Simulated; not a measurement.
# How the atoms sit in K₂OsBr₆

K₂OsBr₆ in the cubic space group Fm3̄m; a = 10.130 Å. This is the relaxed structure, by PBEsol.

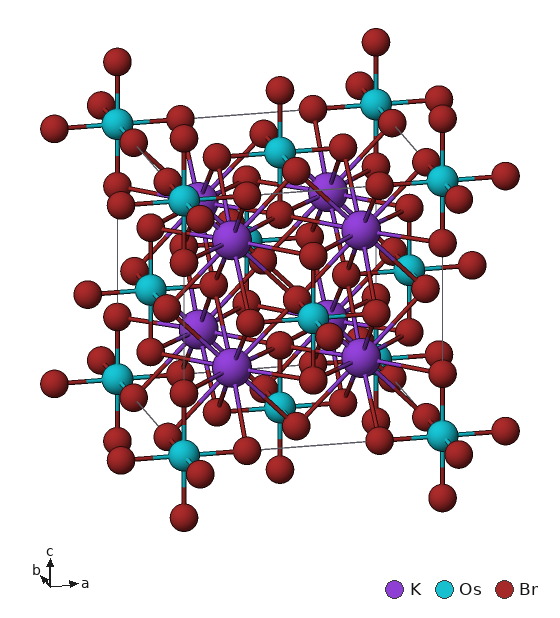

Atoms beyond the cell are drawn where they complete the neighbours of those inside.

## Questions

1. How many Br atoms surround each K, and how are they arranged?
2. How many Br atoms surround each Os, and how are they arranged?
3. And seen from Br: to which atoms is it bound?

## Answers

1. Twelve Br, at the corners of a cuboctahedron, 3.58 Å away.
2. Six Br, at the corners of a regular octahedron, 2.47 Å away.
3. To four K and one Os.

The structure is taken as given: this run doesn't tell whether it is the form that the compound takes at room conditions.

The run (cell relaxation, PBEsol, K2OsBr6, 9 atoms, k-mesh 6×6×6, cutoff 420 eV) took 22 s on 4 threads of Arm Neoverse V1, shared host.
